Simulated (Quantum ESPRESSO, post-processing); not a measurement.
# Ag: work function by face, part 6 of 6

Which face of Ag holds its electrons most tightly, and does packing explain the order?

Quantum ESPRESSO 7.5; plane-wave DFT, PBE, PseudoDojo norm-conserving pseudopotentials.

So far. Step 11 (Potential by pp.x of (100)): On (100) the work function under PBEsol lies +0.13 eV from PBE's. Step 12 (Relaxing the ions of (110), PBE): The relaxation lowers the energy by 4 meV an atom. On the free atoms the largest force ends at 0.005 eV/Å.

### Step 13. Ground state of (110), PBE

Level of this step: plane-wave DFT, PBE, PseudoDojo norm-conserving pseudopotentials (Quantum ESPRESSO 7.5).

File 110.pbe.in:

```
&control
  prefix = '110.pbe'
  outdir = './out'
  pseudo_dir = './pseudo'
  calculation = 'scf'
  tprnfor = .true.
/
&system
  ibrav = 0
  nat = 7
  ntyp = 1
  ecutwfc = 74
  ecutrho = 296
  occupations = 'smearing'
  smearing = 'mv'
  degauss = 0.02
/
&electrons
  conv_thr = 1e-07
  mixing_beta = 0.4
  electron_maxstep = 120
  mixing_mode = 'local-TF'
/
ATOMIC_SPECIES
  Ag  107.8682  Ag.dojo-sr-pbe-0.4.1-standard.upf
CELL_PARAMETERS angstrom
  4.09000000000000 0.00000000000000 0.00000000000000
  0.00000000000000 2.89206673505298 0.00000000000000
  0.00000000000000 0.00000000000000 24.67620020515894
ATOMIC_POSITIONS crystal
  Ag  0.000000000000 0.000000000000 0.323315026000
  Ag  0.500000000000 0.500000000000 0.378921759200
  Ag  0.000000000000 0.000000000000 0.441399674400
  Ag  0.500000000000 0.500000000000 0.500000000000
  Ag  0.000000000000 0.000000000000 0.558600325600
  Ag  0.500000000000 0.500000000000 0.621078240800
  Ag  0.000000000000 0.000000000000 0.676684974000
K_POINTS automatic
  8 10 1 0 0 0
```

On the command line:

```bash
OMP_NUM_THREADS=1 mpirun -n 4 pw.x -nk 4 -in 110.pbe.in > 110.pbe.out
```

The log of the run:

```text
[banner, memory and clock lines left out]
Program PWSCF v.7.5 starts
[citation notice left out]

[...]
Message from routine setup:
[...]
bravais-lattice index     =            0
     lattice parameter (alat)  =       7.7290  a.u.
     unit-cell volume          =    1969.7291 (a.u.)^3
     number of atoms/cell      =            7
     number of atomic types    =            1
     number of electrons       =       133.00
     number of Kohn-Sham states=           80
     kinetic-energy cutoff     =      74.0000  Ry
     charge density cutoff     =     296.0000  Ry
     scf convergence threshold =      1.0E-07
     mixing beta               =       0.4000
     number of iterations used =            8  local-TF  mixing
     Exchange-correlation= PBE
                           (   1   4   3   4   0   0   0)

[...]
PseudoPot. # 1 for Ag read from file:
     ./pseudo/Ag.dojo-sr-pbe-0.4.1-standard.upf
     Pseudo is Norm-conserving + core correction, Zval = 19.0
     Generated using ONCVPSP code by D. R. Hamann
     Using radial grid of 1538 points,  6 beta functions with:
                l(1) =   0
                l(2) =   0
                l(3) =   1
                l(4) =   1
                l(5) =   2
                l(6) =   2

     atomic species   valence    mass     pseudopotential
     Ag               19.00   107.86820     Ag( 1.00)

      8 Sym. Ops., with inversion, found

[...]
number of k points=    30  Marzari-Vanderbilt smearing, width (Ry)=  0.0200
[...]
Dense  grid:   169185 G-vectors     FFT dimensions: (  45,  30, 256)

     Initial potential from superposition of free atoms

     starting charge     132.9968, renormalised to     133.0000

     negative rho (up, down):  1.345E-05 0.000E+00
     Starting wfcs are   70 randomized atomic wfcs +   10 random wfcs

     per-process dynamical memory:   347.8 Mb

     Self-consistent Calculation

     iteration #  1     ecut=    74.00 Ry     beta= 0.40
     Davidson diagonalization with overlap
     ethr =  1.00E-02,  avg # of iterations =  7.2

     Threshold (ethr) on eigenvalues was too large:
     Diagonalizing with lowered threshold

     Davidson diagonalization with overlap
     ethr =  2.75E-04,  avg # of iterations =  3.0

     total energy              =   -2170.18146040 Ry
     estimated scf accuracy    <       0.37825979 Ry

     iteration #  2     ecut=    74.00 Ry     beta= 0.40
[...]
total energy              =   -2170.13567302 Ry
     estimated scf accuracy    <       0.13267872 Ry

     iteration #  3     ecut=    74.00 Ry     beta= 0.40
[...]
total energy              =   -2170.15934912 Ry
     estimated scf accuracy    <       0.00482431 Ry

     iteration #  4     ecut=    74.00 Ry     beta= 0.40
[...]
total energy              =   -2170.15962799 Ry
     estimated scf accuracy    <       0.00125683 Ry

     iteration #  5     ecut=    74.00 Ry     beta= 0.40
[...]
total energy              =   -2170.15952080 Ry
     estimated scf accuracy    <       0.00038882 Ry

     iteration #  6     ecut=    74.00 Ry     beta= 0.40
[...]
total energy              =   -2170.15955322 Ry
     estimated scf accuracy    <       0.00014812 Ry

     iteration #  7     ecut=    74.00 Ry     beta= 0.40
[...]
total energy              =   -2170.15957811 Ry
     estimated scf accuracy    <       0.00004668 Ry

     iteration #  8     ecut=    74.00 Ry     beta= 0.40
[...]
total energy              =   -2170.15959189 Ry
     estimated scf accuracy    <       0.00000855 Ry

     iteration #  9     ecut=    74.00 Ry     beta= 0.40
[...]
negative rho (up, down):  5.210E-06 0.000E+00

[...]
total energy              =   -2170.15960337 Ry
     estimated scf accuracy    <       0.00000419 Ry

     iteration # 10     ecut=    74.00 Ry     beta= 0.40
[...]
total energy              =   -2170.15960460 Ry
     estimated scf accuracy    <       0.00000038 Ry

     iteration # 11     ecut=    74.00 Ry     beta= 0.40
[...]
End of self-consistent calculation

          k = 0.0000 0.0000 0.0000 ( 21205 PWs)   bands (ev):

   -87.2798 -87.2493 -87.2489 -87.2256 -87.2255 -86.9351 -86.9351 -50.8039
   -50.7640 -50.7506 -50.7485 -50.7229 -50.7192 -50.7116 -50.6890 -50.6889
   -50.6884 -50.6763 -50.6734 -50.6725 -50.6564 -50.6555 -50.4075 -50.4073
   -50.4049 -50.4049 -50.3926 -50.3926  -2.6182  -1.7305  -1.4838  -1.2844
    -1.1751  -0.8925  -0.7886  -0.7238  -0.4533  -0.3410  -0.2769  -0.1129
    -0.0604   0.0678   0.0927   0.0931   0.1544   0.3572   0.4240   0.4534
     0.4689   0.6398   0.6833   0.7266   0.8976   0.9537   1.0331   1.1007
     1.1037   1.1688   1.2291   1.4549   1.5753   1.6520   1.7060   1.8393
     1.9023   1.9377   3.3055   5.0514   7.0149   7.0647   8.3838   8.5650
     9.2046   9.2054  10.5606  10.8222  11.1498  11.5578  12.0192  12.8095

          k = 0.0000 0.1414 0.0000 ( 21217 PWs)   bands (ev):

   -87.2791 -87.2489 -87.2483 -87.2251 -87.2250 -86.9346 -86.9346 -50.8003
   -50.7644 -50.7510 -50.7482 -50.7240 -50.7219 -50.7116 -50.6945 -50.6927
   -50.6892 -50.6800 -50.6753 -50.6734 -50.6640 -50.6631 -50.4067 -50.4065
   -50.4049 -50.4048 -50.4006 -50.4006  -2.4155  -1.5570  -1.3545  -1.2081
    -1.0409  -0.7450  -0.7124  -0.6723  -0.4844  -0.4168  -0.2851  -0.1616
    -0.1106  -0.0560  -0.0080   0.1324   0.1472   0.2242   0.2963   0.4213
     0.5165   0.6706   0.8037   0.8934   0.9217   0.9932   1.0004   1.0718
     1.0940   1.2349   1.2714   1.4004   1.5585   1.5672   1.6872   1.7910
     1.9240   1.9447   3.4590   5.2604   7.2692   7.4760   8.5706   8.9057
     9.3917   9.3991  10.8055  11.0158  11.3303  11.6052  12.0814  12.8872

[...]
the Fermi energy is     4.6924 ev

!    total energy              =   -2170.15960495 Ry
     estimated scf accuracy    <       0.00000003 Ry
     smearing contrib. (-TS)   =      -0.00060575 Ry
     internal energy E=F+TS    =   -2170.15899920 Ry

     The total energy is F=E-TS. E is the sum of the following terms:
     one-electron contribution =  -14953.91326951 Ry
     hartree contribution      =    7491.13052891 Ry
     xc contribution           =    -324.12978786 Ry
     ewald contribution        =    5616.75352926 Ry

     convergence has been achieved in  11 iterations

     Forces acting on atoms (cartesian axes, Ry/au):

     atom    1 type  1   force =     0.00000000    0.00000000    0.00024531
     atom    2 type  1   force =     0.00000000    0.00000000    0.00022114
     atom    3 type  1   force =     0.00000000    0.00000000   -0.00559830
     atom    4 type  1   force =     0.00000000    0.00000000    0.00000000
     atom    5 type  1   force =     0.00000000    0.00000000    0.00559830
     atom    6 type  1   force =     0.00000000    0.00000000   -0.00022114
     atom    7 type  1   force =     0.00000000    0.00000000   -0.00024531

     Total force =     0.007931     Total SCF correction =     0.001037
     SCF correction compared to forces is large: reduce conv_thr to get better values

[...]
```

Wall time 4.1 min (4 MPI ranks of Arm Neoverse V2, shared host); peak memory 2 GiB; 17 min of CPU time.

Read from the output:

| Item | Value |
| --- | --- |
| free energy | -29526.5256 eV |
| Fermi energy | 4.692 eV |

### Step 14. Electrostatic potential of (110)

File 110.pbe.pot.in:

```
&inputpp
  prefix = '110.pbe'
  outdir = './out'
  filplot = '110.pbe.pot.dat'
  plot_num = 11
/
```

On the command line:

```bash
OMP_NUM_THREADS=1 mpirun -n 4 pp.x -in 110.pbe.pot.in > 110.pbe.pot.out
```

The log of the run:

```text
[banner, memory and clock lines left out]
Program POST-PROC v.7.5 starts

          URL

     ./out/110.pbe.save/

     IMPORTANT: XC functional enforced from input :
     Exchange-correlation= PBE
                           (   1   4   3   4   0   0   0)
     Any further DFT definition will be discarded
     Please, verify this is what you really want

     Calling punch_plot, plot_num =  11
     Writing data to file  110.pbe.pot.dat
     Message from routine chdens:
     namelist plot not found or invalid, exiting
```

Run time: 0.77 s. Hardware: 4 MPI ranks; peak memory 0.12 GiB; 2.8 s of CPU time.

Read from the output:

* work function of the upper face: 4.142 eV
* slope of the potential above: 1.56e-4 eV/Å
* upper vacuum line continued to the top atoms, over the Fermi level: 4.141 eV
* work function of the lower face: 4.142 eV
* slope of the potential below: -1.08e-4 eV/Å
* lower vacuum line continued to the bottom atoms, over the Fermi level: 4.141 eV

The potential energy, planar mean oscillates, so the rows of the table below give means over windows of 1.45 Å about each position, cut where the curve ends. Its maxima inside the range that stand out by 2 % of the span (Å: eV): 8.7: -5.88, 10.1: -3.70, 11.6: -5.02, 13.1: -5.02, 14.6: -3.70, 16.0: -5.88. Its minima: 8.0: -16.7, 9.3: -17.0, 10.9: -16.9, 12.3: -17.0, 13.8: -16.9, 15.3: -17.0, 16.7: -16.7.

Electrostatic potential energy of an electron; zero at the Fermi level. Table of potential energy, planar mean by z; means over each step:

| z (Å) | potential energy, planar mean (eV) |
| --- | --- |
| 0.72 | 4.14 |
| 2.17 | 4.14 |
| 3.62 | 4.14 |
| 5.07 | 4.11 |
| 6.52 | 3.01 |
| 7.97 | -10.1 |
| 9.42 | -10.7 |
| 10.87 | -10.6 |
| 12.32 | -10.8 |
| 13.77 | -10.6 |
| 15.22 | -10.7 |
| 16.67 | -10.2 |
| 18.12 | 2.92 |
| 19.57 | 4.11 |
| 21.02 | 4.14 |
| 22.47 | 4.14 |
| 23.92 | 4.14 |

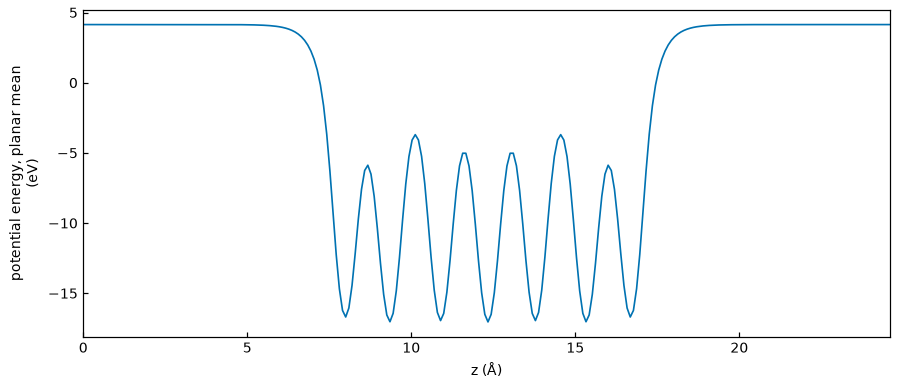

Potential energy, planar mean, plotted against z.

### Step 15. Ground state of (110), PBEsol

Level of this step: plane-wave DFT, PBEsol, PseudoDojo norm-conserving pseudopotentials (Quantum ESPRESSO 7.5).

110.pbesol.in, as its differences from the input of step 13:

```diff
@@ -1,3 +1,3 @@
 &control
-  prefix = '110.pbe'
+  prefix = '110.pbesol'
   outdir = './out'
@@ -24,3 +24,3 @@
 ATOMIC_SPECIES
-  Ag  107.8682  Ag.dojo-sr-pbe-0.4.1-standard.upf
+  Ag  107.8682  Ag.dojo-sr-pbesol-0.4.1-standard.upf
 CELL_PARAMETERS angstrom
```

On the command line:

```bash
OMP_NUM_THREADS=1 mpirun -n 4 pw.x -nk 4 -in 110.pbesol.in > 110.pbesol.out
```

The log of the run:

```text
[banner, memory and clock lines left out]
Program PWSCF v.7.5 starts
[...]
Message from routine setup:
[...]
number of electrons       =       133.00
     number of Kohn-Sham states=           80
     kinetic-energy cutoff     =      74.0000  Ry
     charge density cutoff     =     296.0000  Ry
[...]
number of k points=    30  Marzari-Vanderbilt smearing, width (Ry)=  0.0200
[...]
Dense  grid:   169185 G-vectors     FFT dimensions: (  45,  30, 256)
[...]
negative rho (up, down):  1.348E-05 0.000E+00
     Starting wfcs are   70 randomized atomic wfcs +   10 random wfcs
[...]
negative rho (up, down):  5.548E-08 0.000E+00
[...]
estimated scf accuracy    <       0.44500958 Ry
[...]
estimated scf accuracy    <       0.14648955 Ry
[...]
estimated scf accuracy    <       0.01212041 Ry
[...]
estimated scf accuracy    <       0.00173854 Ry
[...]
estimated scf accuracy    <       0.00073264 Ry
[...]
estimated scf accuracy    <       0.00031525 Ry
[...]
estimated scf accuracy    <       0.00010538 Ry
[...]
negative rho (up, down):  3.359E-07 0.000E+00
[...]
estimated scf accuracy    <       0.00003277 Ry
[...]
negative rho (up, down):  6.165E-05 0.000E+00
[...]
estimated scf accuracy    <       0.00000894 Ry
[...]
estimated scf accuracy    <       0.00000147 Ry
[...]
negative rho (up, down):  2.093E-06 0.000E+00
[...]
estimated scf accuracy    <       0.00000011 Ry
[...]
the Fermi energy is     4.5337 ev
!    total energy              =   -2168.43031110 Ry
     estimated scf accuracy    <       0.00000003 Ry
     smearing contrib. (-TS)   =      -0.00069718 Ry
     internal energy E=F+TS    =   -2168.42961392 Ry
[...]
one-electron contribution =  -14953.52770609 Ry
     hartree contribution      =    7490.13934421 Ry
     xc contribution           =    -321.79478129 Ry
     ewald contribution        =    5616.75352926 Ry
     convergence has been achieved in  12 iterations
[...]
Total force =     0.024919     Total SCF correction =     0.000887
[...]
```

Wall time 4.4 min (4 MPI ranks); peak memory 2 GiB; 18 min of CPU time.

Read from the output:

- free energy: -29502.9974 eV
- Fermi energy: 4.534 eV

### Step 16. Potential by pp.x of (110)

File 110.pbesol.pot.in:

```
&inputpp
  prefix = '110.pbesol'
  outdir = './out'
  filplot = '110.pbesol.pot.dat'
  plot_num = 11
/
```

On the command line:

```bash
OMP_NUM_THREADS=1 mpirun -n 4 pp.x -in 110.pbesol.pot.in > 110.pbesol.pot.out
```

It took 0.79 s on 4 MPI ranks; peak memory 0.12 GiB; 2.8 s of CPU time.

Numbers from this step:

| Quantity | Value |
| --- | --- |
| work function of the upper face | 4.258 eV |
| slope of the potential above | 1.30e-4 eV/Å |
| upper vacuum line continued to the top atoms, over the Fermi level | 4.258 eV |
| work function of the lower face | 4.258 eV |
| slope of the potential below | -8.99e-5 eV/Å |
| lower vacuum line continued to the bottom atoms, over the Fermi level | 4.258 eV |

On (110) the work function under PBEsol lies +0.12 eV from PBE's.

### Step 17. The series side by side

All levels:

| level | work function (eV) | CPU time (s) |
| --- | --- | --- |
| (111), PBE | 4.52 | 285.6 |
| (111), PBEsol | 4.656 | 284.6 |
| (100), PBE | 4.13 | 332.9 |
| (100), PBEsol | 4.256 | 326.7 |
| (110), PBE | 4.142 | 995.3 |
| (110), PBEsol | 4.258 | 1059 |

### Step 18. A check by hand

For (111) under PBE, on the run's own zero: φ = 10.164 − (5.644) = 4.520 eV.

### Step 19. Summary of results

| Quantity | Value |
| --- | --- |
| work function of (111), PBE | 4.52 eV |
| work function of (111), PBEsol | 4.66 eV |
| work function of (100), PBE | 4.13 eV |
| work function of (100), PBEsol | 4.26 eV |
| work function of (110), PBE | 4.14 eV |
| work function of (110), PBEsol | 4.26 eV |

In words: Under PBE the work functions are 4.52 eV on (111), 4.14 eV on (110) and 4.13 eV on (100). In order of packing, from 7.24 to 11.83 Å² an atom, the faces are (111), (100) and (110). The work function doesn't follow that order throughout, though the faces out of order lie within 0.1 eV, the error of these thin slabs. PBEsol lies +0.12 to +0.14 eV from PBE on the same atoms, nearly a rigid shift. The top two spacings change by +3.2 and +1.9 % on (111), +1.5 and +3.5 % on (100) and -5.1 and +6.6 % on (110). The slabs are thin and unreconstructed, at the tabulated lattice constant; thickness and mesh leave some 0.05 to 0.1 eV open.

Computed beside measured:

```
                   quantity  measured              PBE           PBEsol
work function of (111) (eV)      4.53  4.52 (-0.01 eV)  4.66 (+0.13 eV)
work function of (100) (eV)      4.36  4.13 (-0.23 eV)  4.26 (-0.10 eV)
work function of (110) (eV)       4.1  4.14 (+0.04 eV)  4.26 (+0.16 eV)
```

Measured values from arxiv:1902.07811 (2019).

How well it matches: The grades are ours: good and fair within 3 and 7 % for the work function of (111), 3 and 7 % for the work function of (100) and 3 and 7 % for the work function of (110). Other measurements of the same face can differ from the value quoted by 0.1 to 0.2 eV.

[Logs are printed without paths, hosts, clocks, repeated set-up lines and the standing remarks that a program may print on its own settings, such as how far it seeks lower states.]

[Hosts, paths, dates, database ids (printed as entryN), source tags and the programs' standing remarks are cut or masked in the printed files.]

[Maps of the electrostatic potential energy from the unnamed code leave out the sawtooth potential of an applied field or a dipole correction, so their vacuum need not be flat; planar profiles and work functions include it.]
